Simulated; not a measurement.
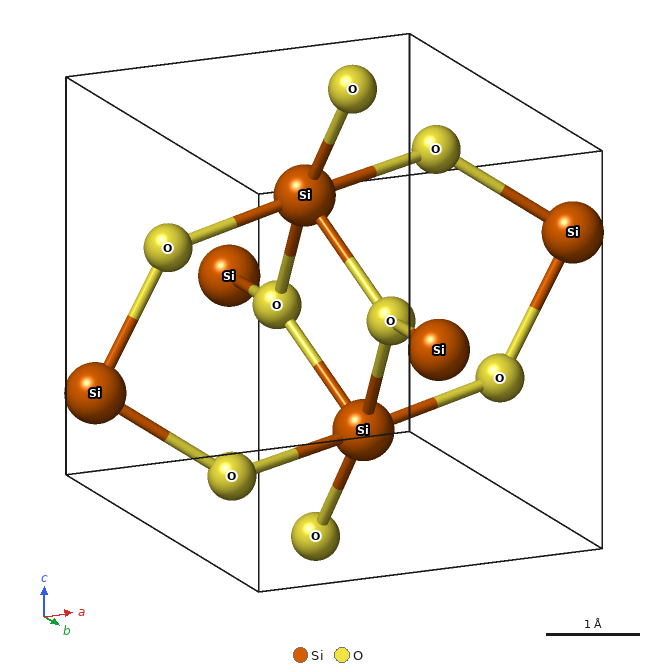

Drawn in the ball-and-stick manner and seen from a general direction. The parallelepiped is the conventional unit cell.

Contacts drawn as bonds: O–Si up to 2.05 Å (cut-off distances).

> Which compound is drawn?

SiO2. The cell holds 4 Si, 8 O, counting shared atoms by their share.

> Lattice type?

Primitive orthorhombic.

> Name the space group.

Pbcn (No. 60), with Si on 4c and O on 8d.

The structure comes from a structure as deposited in the Crystallography Open Database. Earlier steps of the study may have refined or changed the cell and positions. The program was used for an electronic-structure calculation on it.

The run behind this (12 atoms in its input) needed 2 min of wall time on one thread of Arm Neoverse V2. The host was shared, and the program was a development build.
